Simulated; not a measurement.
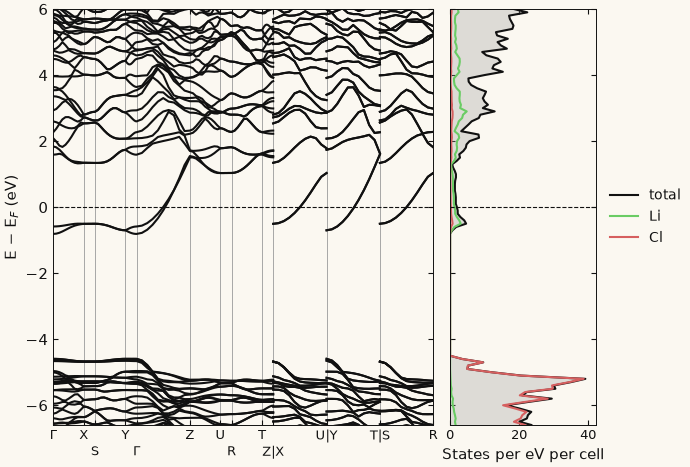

Band structure and density of states. Energies are counted from the Fermi level. The partial curves are projected on Löwdin-orthogonalised atomic shells; they sum to less than the total at higher energies, where shells without a projector contribute.

The input:

```
crystal:
  lattice:
    - [6.2488261728, 0.0, 0.0]
    - [0.0, 17.2134198541, 0.0]
    - [0.0, 0.0, 3.5808005009]
  atoms:
    - { symbol: Li, position: [0.5831855908, 0.6863458942, 0.0] }
    - { symbol: Li, position: [0.0831855908, 0.8136541058, 0.0] }
    - { symbol: Li, position: [0.5577273972, 0.9006464193, 0.5] }
    - { symbol: Li, position: [0.0577273972, 0.5993535807, 0.5] }
    - { symbol: Li, position: [0.4168144092, 0.3136541058, 0.0] }
    - { symbol: Li, position: [0.9168144092, 0.1863458942, 0.0] }
    - { symbol: Li, position: [0.4422726028, 0.0993535807, 0.5] }
    - { symbol: Li, position: [0.9422726028, 0.4006464193, 0.5] }
    - { symbol: Li, position: [0.0, 0.0, 0.0] }
    - { symbol: Li, position: [0.5, 0.5, 0.0] }
    - { symbol: Cl, position: [0.4591650717, 0.8148627874, 0.0] }
    - { symbol: Cl, position: [0.9591650717, 0.6851372126, 0.0] }
    - { symbol: Cl, position: [0.4567666021, 0.6038704304, 0.5] }
    - { symbol: Cl, position: [0.9567666021, 0.8961295696, 0.5] }
    - { symbol: Cl, position: [0.5408349283, 0.1851372126, 0.0] }
    - { symbol: Cl, position: [0.0408349283, 0.3148627874, 0.0] }
    - { symbol: Cl, position: [0.5432333979, 0.3961295696, 0.5] }
    - { symbol: Cl, position: [0.0432333979, 0.1038704304, 0.5] }
basis:
  ecutwfc: 420
kpoints:
  mp_grid: { grid: [6, 4, 10] }
  band_path:
    path:
      - [[0.0, 0.0, 0.0], [0.5, 0.0, 0.0], [0.5, 0.5, 0.0], [0.0, 0.5, 0.0], [0.0, 0.0, 0.0], [0.0, 0.0, 0.5], [0.5, 0.0, 0.5], [0.5, 0.5, 0.5], [0.0, 0.5, 0.5], [0.0, 0.0, 0.5]]
      - [[0.5, 0.0, 0.0], [0.5, 0.0, 0.5]]
      - [[0.0, 0.5, 0.0], [0.0, 0.5, 0.5]]
      - [[0.5, 0.5, 0.0], [0.5, 0.5, 0.5]]
    npoints: 10
hamiltonian:
  xc: pbe
scf:
  occupations: { method: gaussian, width: 0.1 }
  n_extra_bands: 45
output:
  forces: true
  stress: true
  eigenvalues: true
  populations: true
  dos: { projected: true, de: 0.02, nscf_kmesh: { grid: [8, 5, 12] } }
  bader: false
  write_density: true
  write_potential: true
  elf: true
  volumetric_format: npy
```

Launched with:
```bash
dft run input.yaml --threads 1 --pin off --max-ram 2560MiB --backend cpu --events-out ev --progress --plain --runs-dir out
```

**Does this material conduct, going by its bands?**

A metal: 2 bands cross the Fermi level along this path.

**Which states dominate at the Fermi level?**

By projected weight, the states within 0.3 eV of the Fermi level are Li (85 %) and Cl (15 %); the projections cover about 80 % of the total there.

The structure is an invented one, so it need not be a known or stable phase.

Time and hardware: the PBE single point behind this (18 atoms in its input) took 14 min on one thread of Arm Neoverse N1, with a peak memory of 2.4 GiB. The host was shared, and the program was a development build.
